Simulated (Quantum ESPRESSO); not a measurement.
# BN under biaxial strain, [111] free

How do the gap, the valleys and the masses of BN change in a film strained to its substrate, grown along [111]? The cell was relaxed beforehand at this level; its volume lies 1.5 % under that of the starting entry.

Calculated with Quantum ESPRESSO 7.5; DFT PBEsol, scalar-relativistic, plane waves, GBRV ultrasoft pseudopotentials.

### Step 1. Starting point

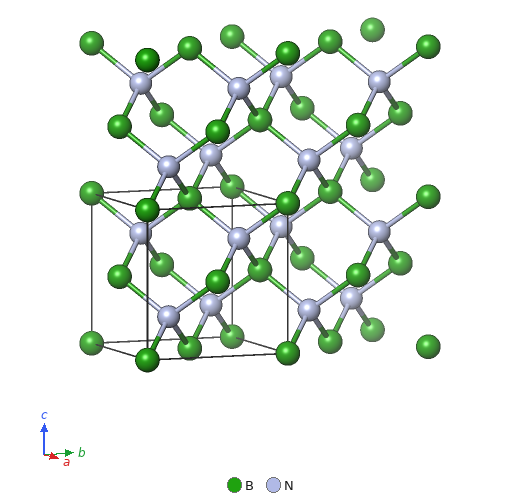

Start, viewed slightly off an axis; boron green, nitrogen light blue. 1×2×2 cells are drawn. This picture shows the conventional cell, with its axes. Bonds to atoms that aren't drawn are left out. Some periodic images of atoms are drawn too.

### Step 2. Ground state

The ground state of the cell from which the strained cells are made.

scf.in reads:

```
&CONTROL
  calculation = 'scf'
  prefix      = 'x'
  outdir      = './tmp'
  pseudo_dir  = './pseudo'
  tprnfor     = .true.
  tstress     = .true.
/
&SYSTEM
  ibrav       = 0
  nat         = 2
  ntyp        = 2
  ecutwfc     = 45.0
  ecutrho     = 270.0
  occupations = 'fixed'
  nbnd        = 6
/
&ELECTRONS
  conv_thr         = 1.0d-12
  mixing_beta      = 0.7
  electron_maxstep = 100
/
ATOMIC_SPECIES
 B      10.8100  B.upf
 N      14.0070  N.upf
CELL_PARAMETERS angstrom
     0.000000000    1.803680610    1.803680610
     1.803680610    0.000000000    1.803680610
     1.803680610    1.803680610    0.000000000
ATOMIC_POSITIONS crystal
 B      0.000000000   0.000000000   0.000000000
 N      0.250000000   0.250000000   0.250000000
K_POINTS automatic
 8 8 8 0 0 0
```

Command:

```sh
$ OMP_NUM_THREADS=1 mpirun -n 3 pw.x -nk 3 -in scf.in > scf.out
```

The log of the run:

```text
Program PWSCF v.7.5

     This program is part of the open-source Quantum ESPRESSO suite
     for quantum simulation of materials; please cite
         "P. Giannozzi et al., J. Phys.:Condens. Matter 21 395502 (2009);
         "P. Giannozzi et al., J. Phys.:Condens. Matter 29 465901 (2017);
         "P. Giannozzi et al., J. Chem. Phys. 152 154105 (2020);
     in publications or presentations arising from this work. More details at

     Message from routine setup:
[...]
Total force =     0.000000     Total SCF correction =     0.000000

     Computing stress (Cartesian axis) and pressure

          total   stress  (Ry/bohr**3)                   (kbar)     P=        0.23
[...]
0.00000000   0.00000159   0.00000000            0.00        0.23        0.00
   0.00000000   0.00000000   0.00000159            0.00        0.00        0.23

     Writing all to output data dir ./tmp/x.save/ :
     XML data file, charge density, pseudopotentials, collected wavefunctions

   JOB DONE.
[key lines of the parts left out:]
!    total energy              =     -26.64809740 Ry
convergence has been achieved in  11 iterations
```

Run time: 3.3 s. Hardware: 3 MPI ranks of Intel Xeon at 2.80GHz (Skylake/Cascade Lake), shared host; peak memory 0.08 GiB.

A gap read on the k-mesh alone can miss the band edges.

Numbers from this step:

- free energy: -362.5658 eV
- energy per atom: -181.2829 eV
- volume per atom: 5.868 Å³
- pressure: 0.02300 GPa
- gap on the ground-state mesh: 4.291 eV

At this level the gap is 4.29 eV on the k-mesh of the self-consistent run, which can miss the band edges.

### Step 3. Cell, strain +0 %

The unstrained member of the series.

scf.in: that of step 2 with these lines changed.

```diff
@@ -14,7 +14,8 @@
   ecutrho     = 270.0
-  occupations = 'fixed'
-  nbnd        = 6
+  occupations = 'smearing'
+  smearing    = 'gaussian'
+  degauss     = 0.001
 /
 &ELECTRONS
-  conv_thr         = 1.0d-12
+  conv_thr         = 1.0d-10
   mixing_beta      = 0.7
@@ -26,5 +27,5 @@
 CELL_PARAMETERS angstrom
-     0.000000000    1.803680610    1.803680610
-     1.803680610    0.000000000    1.803680610
-     1.803680610    1.803680610    0.000000000
+     0.000027717    1.803708327    1.803708327
+     1.803708327    0.000027717    1.803708327
+     1.803708327    1.803708327    0.000027717
 ATOMIC_POSITIONS crystal
```

The log of the run:

```text
[banner, memory and clock lines left out]
Program PWSCF v.7.5

     Message from routine setup:
     using ibrav=0 with symmetry is DISCOURAGED, use correct ibrav instead

     G-vector sticks info

     bravais-lattice index     =            0
     lattice parameter (alat)  =       4.8204  a.u.
     unit-cell volume          =      79.1982 (a.u.)^3
     number of atoms/cell      =            2
     number of atomic types    =            2
[...]
Total force =     0.000004     Total SCF correction =     0.000000

     Computing stress (Cartesian axis) and pressure

          total   stress  (Ry/bohr**3)                   (kbar)     P=        0.14
   0.00000095  -0.00000048  -0.00000048            0.14       -0.07       -0.07
  -0.00000048   0.00000095  -0.00000048           -0.07        0.14       -0.07
  -0.00000048  -0.00000048   0.00000095           -0.07       -0.07        0.14

     XML data file, charge density, pseudopotentials, collected wavefunctions
[key lines of the parts left out:]
!    total energy              =     -26.64809740 Ry
the Fermi energy is    14.8951 ev
convergence has been achieved in   8 iterations
```

Wall time 4.2 s (3 MPI ranks); peak memory 0.08 GiB; 11 s of CPU time.

The pressure is 0.01 GPa.

The run ends at a pressure of 0.01 GPa.

### Step 4. Band edges, strain +0 %

The curvature is taken from levels at small steps around each extremum, in 13 directions and at two step lengths.

bands.in reads:

```
&CONTROL
  verbosity = 'high'
  calculation = 'bands'
  prefix      = 'x'
  outdir      = './tmp'
  pseudo_dir  = './pseudo'
/
&SYSTEM
  nbnd = 12
  ibrav       = 0
  nat         = 2
  ntyp        = 2
  ecutwfc     = 45.0
  ecutrho     = 270.0
  occupations = 'smearing'
  smearing    = 'gaussian'
  degauss     = 0.001
/
&ELECTRONS
  diago_full_acc = .true.
  diago_thr_init = 1.0d-9
  conv_thr         = 1.0d-10
  mixing_beta      = 0.7
  electron_maxstep = 100
/
ATOMIC_SPECIES
 B      10.8100  B.upf
 N      14.0070  N.upf
CELL_PARAMETERS angstrom
     0.000027717    1.803708327    1.803708327
     1.803708327    0.000027717    1.803708327
     1.803708327    1.803708327    0.000027717
ATOMIC_POSITIONS crystal
 B      0.000000000   0.000000000   0.000000000
 N      0.250000000   0.250000000   0.250000000
K_POINTS crystal
 159
   0.000000000 -0.500000000 -0.500000000 1
   0.000000177 -0.488517236 -0.488517236 1
   0.011482764 -0.499999823 -0.488517236 1
   0.011482764 -0.488517236 -0.499999823 1
   0.008119665 -0.491880335 -0.483760920 1
  -0.008119415 -0.491880585 -0.500000000 1
   0.008119665 -0.483760920 -0.491880335 1
  -0.008119415 -0.500000000 -0.491880585 1
      [... 151 more points cut here ...]
```

Command:

```sh
$ OMP_NUM_THREADS=1 mpirun -n 3 pw.x -nk 3 -in bands.in > bands.out
```

The log of the run:

```text
[banner, memory and clock lines left out]
Program PWSCF v.7.5

     Atomic positions and unit cell read from directory:
     ./tmp/x.save/

     Message from routine setup:
     using ibrav=0 with symmetry is DISCOURAGED, use correct ibrav instead

     G-vector sticks info

     bravais-lattice index     =            0
     lattice parameter (alat)  =       4.8204  a.u.
     unit-cell volume          =      79.1982 (a.u.)^3
     number of atoms/cell      =            2
     number of atomic types    =            2
     number of electrons       =         8.00
[...]
31.9682  38.5262  44.8096  44.8096

          k =-0.7071 0.0162 0.0000 (   398 PWs)   bands (ev):

    -3.3998   2.2250   6.2474   6.2499  15.5425  20.3718  29.2161  29.2283
    31.9684  38.5113  44.7493  44.7879

          k =-0.7071 0.0000 0.0162 (   398 PWs)   bands (ev):

    -3.3998   2.2250   6.2474   6.2499  15.5425  20.3718  29.2161  29.2283
    31.9684  38.5113  44.7493  44.7879

     [... levels at further points cut ...]
          k = 0.0530 0.0155-0.0188 (   409 PWs)   bands (ev):

    -9.0331  10.9731  11.1045  11.1686  19.9794  20.1909  20.2007  21.8121
    35.6997  37.1747  38.4244  39.4627

     XML data file, pseudopotentials, collected wavefunctions
```

Wall time 6.3 s (3 MPI ranks); peak memory 0.08 GiB.

Principal masses from central differences at 0.008 and 0.03 1/Å; none where several bands meet, where no mass tensor could be fitted or where the gap at the point is too small for a parabola; 0.04 and 0.08 1/Å away from Γ, extrapolated to zero step, since the plane-wave count jumps with k; further search points (duplicates, points on the flank of a listed extremum, points without a mass tensor) are left out. Band extrema:

```
      band          point  k1    k2    k3  valleys in the zone  degeneracy  E - E_VBM (eV)  direct gap there (eV)  m1 (m_e)  m2 (m_e)  m3 (m_e)  DOS mass of one valley (m_e)  conductivity mass (m_e)  non-parabolicity (1/eV)
conduction  (0,-0.5,-0.5)   0  -0.5  -0.5                    3           1           4.291                  9.264     0.295     0.295     0.894                         0.427                    0.379                        -
   valence              Γ   0     0     0                    1           3               0                  8.799         -         -         -                             -                        -                        -
```

The gap is 4.291 eV.

### Step 5. Cell, strain -0.5 %

The strain in the plane is imposed. The free axis is adjusted in a few runs until its stress vanishes, with the ions relaxed where symmetry leaves them free; the last run is shown.

relax.in reads:

```
&CONTROL
  calculation   = 'relax'
  prefix        = 'x'
  outdir        = './tmp'
  pseudo_dir    = './pseudo'
  tprnfor       = .true.
  tstress       = .true.
  forc_conv_thr = 1.5d-04
  etot_conv_thr = 1.0d-06
  nstep         = 40
/
&SYSTEM
  ibrav       = 0
  nat         = 2
  ntyp        = 2
  ecutwfc     = 45.0
  ecutrho     = 270.0
  occupations = 'smearing'
  smearing    = 'gaussian'
  degauss     = 0.001
/
&ELECTRONS
  conv_thr         = 1.0d-10
  mixing_beta      = 0.7
  electron_maxstep = 100
/
&IONS
/
ATOMIC_SPECIES
 B      10.8100  B.upf
 N      14.0070  N.upf
CELL_PARAMETERS angstrom
     0.007031132    1.801693339    1.801693339
     1.801693339    0.007031132    1.801693339
     1.801693339    1.801693339    0.007031132
ATOMIC_POSITIONS crystal
 B      0.000000000   0.000000000   0.000000000
 N      0.250000000   0.250000000   0.250000000
K_POINTS automatic
 8 8 8 0 0 0
```

Command:

```sh
$ OMP_NUM_THREADS=1 mpirun -n 3 pw.x -nk 3 -in relax.in > relax.out
```

The log of the run:

```text
[banner, memory and clock lines left out]
Program PWSCF v.7.5

     Message from routine setup:
     using ibrav=0 with symmetry is DISCOURAGED, use correct ibrav instead

     G-vector sticks info

     bravais-lattice index     =            0
     lattice parameter (alat)  =       4.8150  a.u.
     unit-cell volume          =      78.4729 (a.u.)^3
     number of atoms/cell      =            2
     number of atomic types    =            2
[...]
bfgs converged in   2 scf cycles and   1 bfgs steps
     (criteria: energy <  1.0E-06 Ry, force <  1.5E-04 Ry/Bohr)

     End of BFGS Geometry Optimization

     Final energy             =     -26.6479448929 Ry

     File ./tmp/x.bfgs deleted, as requested
Begin final coordinates

ATOMIC_POSITIONS (crystal)
B                0.0000593035        0.0000593035        0.0000593035
N                0.2499406965        0.2499406965        0.2499406965
End final coordinates

     XML data file, charge density, pseudopotentials, collected wavefunctions
[key lines of the parts left out:]
!    total energy              =     -26.64794489 Ry
the Fermi energy is    15.0937 ev
convergence has been achieved in   4 iterations
```

The job ended after 4.8 s (3 MPI ranks; peak memory 0.2 GiB).

No atom moved by 0.005 Å in the relaxation.

With a free strain of +0.08 %, built into this cell, the stress on the free axis is gone.

### Step 6. Band edges, strain -0.5 %

bands.in reads:

```
&CONTROL
  verbosity = 'high'
  calculation   = 'bands'
  prefix        = 'x'
  outdir        = './tmp'
  pseudo_dir    = './pseudo'
/
&SYSTEM
  nbnd = 12
  ibrav       = 0
  nat         = 2
  ntyp        = 2
  ecutwfc     = 45.0
  ecutrho     = 270.0
  occupations = 'smearing'
  smearing    = 'gaussian'
  degauss     = 0.001
/
&ELECTRONS
  diago_full_acc = .true.
  diago_thr_init = 1.0d-9
  conv_thr         = 1.0d-10
  mixing_beta      = 0.7
  electron_maxstep = 100
/
ATOMIC_SPECIES
 B      10.8100  B.upf
 N      14.0070  N.upf
CELL_PARAMETERS angstrom
     0.007031132    1.801693339    1.801693339
     1.801693339    0.007031132    1.801693339
     1.801693339    1.801693339    0.007031132
ATOMIC_POSITIONS crystal
 B      0.000059304   0.000059304   0.000059304
 N      0.249940696   0.249940696   0.249940696
K_POINTS crystal
 212
   0.000000000  0.500000000  0.500000000 1
   0.000044761  0.511469936  0.511469936 1
   0.011469936  0.500044762  0.511469936 1
   0.011469936  0.511469936  0.500044762 1
   0.008142121  0.508142121  0.516220939 1
  -0.008078818  0.508078818  0.500000000 1
   0.008142121  0.516220939  0.508142121 1
  -0.008078818  0.500000000  0.508078818 1
      [... 204 more points cut here ...]
```

Command:

```sh
$ OMP_NUM_THREADS=1 mpirun -n 3 pw.x -nk 3 -in bands.in > bands.out
```

The log of the run:

```text
[banner, memory and clock lines left out]
Program PWSCF v.7.5

     Atomic positions and unit cell read from directory:
     ./tmp/x.save/

     Message from routine setup:
     using ibrav=0 with symmetry is DISCOURAGED, use correct ibrav instead

     G-vector sticks info

     bravais-lattice index     =            0
     lattice parameter (alat)  =       4.8150  a.u.
     unit-cell volume          =      78.4729 (a.u.)^3
     number of atoms/cell      =            2
     number of atomic types    =            2
     number of electrons       =         8.00
[...]
32.2797  38.8753  45.1236  45.1250

          k = 0.7085 0.0148-0.0014 (   391 PWs)   bands (ev):

    -3.2999   2.3131   6.3133   6.3908  15.7002  20.5730  29.5016  29.5196
    32.2798  38.8600  45.0622  45.1042

          k = 0.7085-0.0014 0.0148 (   391 PWs)   bands (ev):

    -3.2999   2.3131   6.3133   6.3908  15.7002  20.5730  29.5016  29.5196
    32.2798  38.8600  45.0622  45.1042

     [... levels at further points cut ...]
          k = 0.0205-0.0170-0.0240 (   407 PWs)   bands (ev):

    -9.0248  11.2656  11.3349  11.3679  20.1451  20.3015  20.3160  22.0096
    36.1404  38.3478  38.5491  39.6708

     XML data file, pseudopotentials, collected wavefunctions
```

The job ended after 7.3 s (3 MPI ranks; peak memory 0.2 GiB).

Principal masses from central differences at 0.008 and 0.03 1/Å; none where several bands meet, where no mass tensor could be fitted or where the gap at the point is too small for a parabola; 0.04 and 0.08 1/Å away from Γ, extrapolated to zero step, since the plane-wave count jumps with k; further search points (duplicates, points on the flank of a listed extremum, points without a mass tensor) are left out. Band extrema:

```csv
band,point,k1,k2,k3,valleys in the zone,degeneracy,E - E_VBM (eV),direct gap there (eV),m1 (m_e),m2 (m_e),m3 (m_e),DOS mass of one valley (m_e),conductivity mass (m_e),non-parabolicity (1/eV)
conduction,"(0,0.5,0.5)",0,0.5,0.5,3,1,4.288,9.279,0.288,0.299,0.884,0.424,0.378,-
valence,Γ,0,0,0,1,2,0,8.72,-,-,-,-,-,-
```

The gap is 4.288 eV, -4 meV against the first member of the series.

### Step 7. Cell, strain +0.5 %

relax.in: that of step 5 with these lines changed.

```diff
@@ -32,5 +32,5 @@
 CELL_PARAMETERS angstrom
-     0.007031132    1.801693339    1.801693339
-     1.801693339    0.007031132    1.801693339
-     1.801693339    1.801693339    0.007031132
+    -0.006966058    1.805732955    1.805732955
+     1.805732955   -0.006966058    1.805732955
+     1.805732955    1.805732955   -0.006966058
 ATOMIC_POSITIONS crystal
```

Command:

```sh
$ OMP_NUM_THREADS=1 mpirun -n 3 pw.x -nk 3 -in relax.in > relax.out
```

The log of the run:

```text
[banner, memory and clock lines left out]
Program PWSCF v.7.5

     Message from routine setup:
     using ibrav=0 with symmetry is DISCOURAGED, use correct ibrav instead

     G-vector sticks info

     bravais-lattice index     =            0
     lattice parameter (alat)  =       4.8258  a.u.
     unit-cell volume          =      79.9269 (a.u.)^3
     number of atoms/cell      =            2
     number of atomic types    =            2
[...]
bfgs converged in   2 scf cycles and   1 bfgs steps
     (criteria: energy <  1.0E-06 Ry, force <  1.5E-04 Ry/Bohr)

     End of BFGS Geometry Optimization

     Final energy             =     -26.6479633348 Ry

     File ./tmp/x.bfgs deleted, as requested
Begin final coordinates

ATOMIC_POSITIONS (crystal)
B               -0.0000495508       -0.0000495508       -0.0000495508
N                0.2500495508        0.2500495508        0.2500495508
End final coordinates

     XML data file, charge density, pseudopotentials, collected wavefunctions
[key lines of the parts left out:]
!    total energy              =     -26.64796333 Ry
the Fermi energy is    14.6985 ev
convergence has been achieved in   3 iterations
```

Run time: 5.4 s. Hardware: 3 MPI ranks; peak memory 0.2 GiB; 15 s of CPU time.

No atom moved by 0.005 Å in the relaxation.

With a free strain of -0.08 %, built into this cell, the stress on the free axis is gone.

### Step 8. Band edges, strain +0.5 %

bands.in reads:

```
&CONTROL
  verbosity = 'high'
  calculation   = 'bands'
  prefix        = 'x'
  outdir        = './tmp'
  pseudo_dir    = './pseudo'
/
&SYSTEM
  nbnd = 12
  ibrav       = 0
  nat         = 2
  ntyp        = 2
  ecutwfc     = 45.0
  ecutrho     = 270.0
  occupations = 'smearing'
  smearing    = 'gaussian'
  degauss     = 0.001
/
&ELECTRONS
  diago_full_acc = .true.
  diago_thr_init = 1.0d-9
  conv_thr         = 1.0d-10
  mixing_beta      = 0.7
  electron_maxstep = 100
/
ATOMIC_SPECIES
 B      10.8100  B.upf
 N      14.0070  N.upf
CELL_PARAMETERS angstrom
    -0.006966058    1.805732955    1.805732955
     1.805732955   -0.006966058    1.805732955
     1.805732955    1.805732955   -0.006966058
ATOMIC_POSITIONS crystal
 B     -0.000049551  -0.000049551  -0.000049551
 N      0.250049551   0.250049551   0.250049551
K_POINTS crystal
 212
   0.000000000  0.500000000  0.500000000 1
  -0.000044347  0.511495653  0.511495653 1
   0.011495653  0.499955653  0.511495653 1
   0.011495653  0.511495653  0.499955653 1
   0.008097296  0.508097296  0.516257308 1
  -0.008160013  0.508160012  0.500000000 1
   0.008097296  0.516257308  0.508097296 1
  -0.008160013  0.500000000  0.508160012 1
      [... 204 more points cut here ...]
```

Command:

```sh
$ OMP_NUM_THREADS=1 mpirun -n 3 pw.x -nk 3 -in bands.in > bands.out
```

The log of the run:

```text
[banner, memory and clock lines left out]
Program PWSCF v.7.5

     Atomic positions and unit cell read from directory:
     ./tmp/x.save/

     Message from routine setup:
     using ibrav=0 with symmetry is DISCOURAGED, use correct ibrav instead

     G-vector sticks info

     bravais-lattice index     =            0
     lattice parameter (alat)  =       4.8258  a.u.
     unit-cell volume          =      79.9269 (a.u.)^3
     number of atoms/cell      =            2
     number of atomic types    =            2
     number of electrons       =         8.00
[...]
31.6677  38.1815  44.4947  44.4988

          k = 0.7058 0.0176 0.0014 (   409 PWs)   bands (ev):

    -3.4986   2.1379   6.1095   6.1847  15.3848  20.1754  28.9245  28.9408
    31.6677  38.1667  44.4350  44.4768

          k = 0.7058 0.0014 0.0176 (   409 PWs)   bands (ev):

    -3.4986   2.1379   6.1095   6.1847  15.3848  20.1754  28.9245  28.9408
    31.6677  38.1667  44.4350  44.4768

     [... levels at further points cut ...]
          k = 0.0374-0.0002-0.0340 (   411 PWs)   bands (ev):

    -9.0898  10.8639  10.9692  11.0803  19.8214  19.8785  20.0274  21.4790
    35.4683  37.2769  37.9425  39.2572

     XML data file, pseudopotentials, collected wavefunctions
```

Elapsed: 8.3 s, on 3 MPI ranks; peak memory 0.2 GiB.

Principal masses from central differences at 0.008 and 0.03 1/Å; none where several bands meet, where no mass tensor could be fitted or where the gap at the point is too small for a parabola; 0.04 and 0.08 1/Å away from Γ, extrapolated to zero step, since the plane-wave count jumps with k; further search points (duplicates, points on the flank of a listed extremum, points without a mass tensor) are left out; none for the valence maximum, since another band lies close below it and the curvature changes within a few kT or between the two step lengths. Band extrema:

```csv
band,point,k1,k2,k3,valleys in the zone,degeneracy,E - E_VBM (eV),direct gap there (eV),m1 (m_e),m2 (m_e),m3 (m_e),DOS mass of one valley (m_e),conductivity mass (m_e),non-parabolicity (1/eV)
conduction,"(0,0.5,0.5)",0,0.5,0.5,3,1,4.26,9.17,0.289,0.3,0.888,0.425,0.379,-
valence,Γ,0,0,0,1,1,0,8.686,-,-,-,-,-,-
```

The gap is 4.260 eV, -32 meV against the first member of the series.

[end of part 1 of 3]

[Launcher and loader lines and one remark on files are left out of these logs.]

[Logs are printed without paths, hosts, clocks, repeated set-up lines and the standing remarks that a program may print on its own settings, such as how far it seeks lower states.]

[Hosts, paths, dates, database ids (printed as entryN), source tags and the programs' standing remarks are cut or masked in the printed files.]
